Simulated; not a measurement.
# Y on the Sn site in SnO₂: how the atoms around it move

Y on the Sn site in SnO₂, a crystal with space group P4₂/mnm: charge state +1, in a supercell of 72 atoms whose total spin moment was set to 2 μB. The atoms were relaxed with r²SCAN.

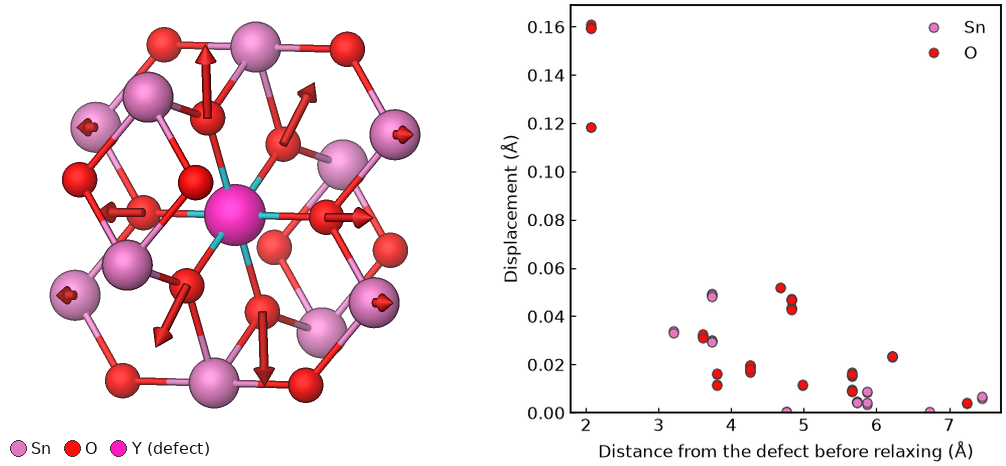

Left: the surroundings of the defect before relaxing, with arrows 9 times as long as the displacements. Right: how far each other atom moves.

The nearest neighbours of the Y atom are six O. Their distance from it grows from 2.06 to 2.21 Å on average. The largest displacement of another atom is 0.16 Å; beyond 4.8 Å, half the shortest distance between a defect and its periodic image, no atom moves by more than 0.05 Å.

Cost of the run (relaxation of atoms, r2SCAN, spin-polarised, YSn23O48, 72 atoms, charge +1, k-mesh 1×1×1, cutoff 500 eV): 12 min of wall time on 4 threads of Arm Neoverse V1, shared host.
